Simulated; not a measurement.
# Atomic motion in the optical modes of SnO

SnO (space group Pmn2₁, No. 31); a = 3.308 Å, b = 5.632 Å and c = 3.689 Å. The arrows show how the atoms move in two of the vibrations at the zone centre; half a period later all arrows turn round. Modes computed with PBEsol+D4 by linear response (a plane-wave cutoff of 420 eV and 8 × 4 × 8 k-points), at the computed lattice constants.

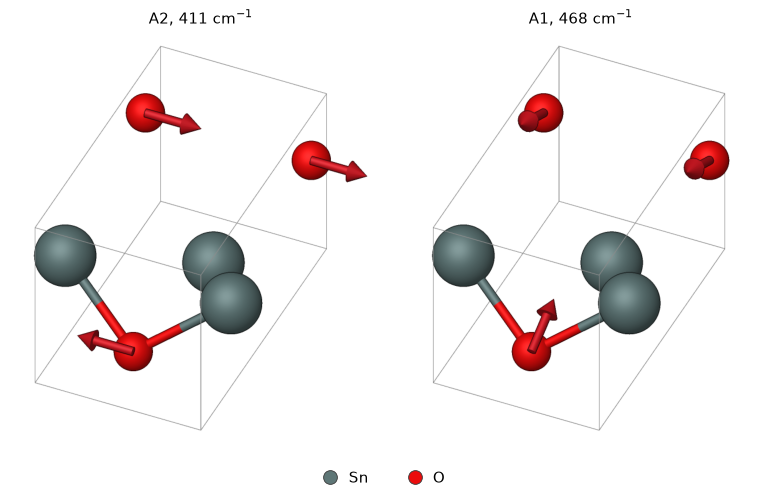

The A2 mode at 411 cm⁻¹: O has 98 % of the kinetic energy. The A1 mode at 468 cm⁻¹: O has 98 % of the kinetic energy. It is active in infrared absorption and Raman scattering. The electric field that a polar vibration sets up near the zone centre splits off a longitudinal mode at a higher frequency, which isn't drawn here.

Whether SnO takes this structure at room conditions isn't tested here.

Run time: 19 min on 4 threads of Arm Neoverse N1, shared host (DFPT phonons and Raman tensors, PBEsol+D4, SnO, 4 atoms, k-mesh 8×4×8, cutoff 420 eV).
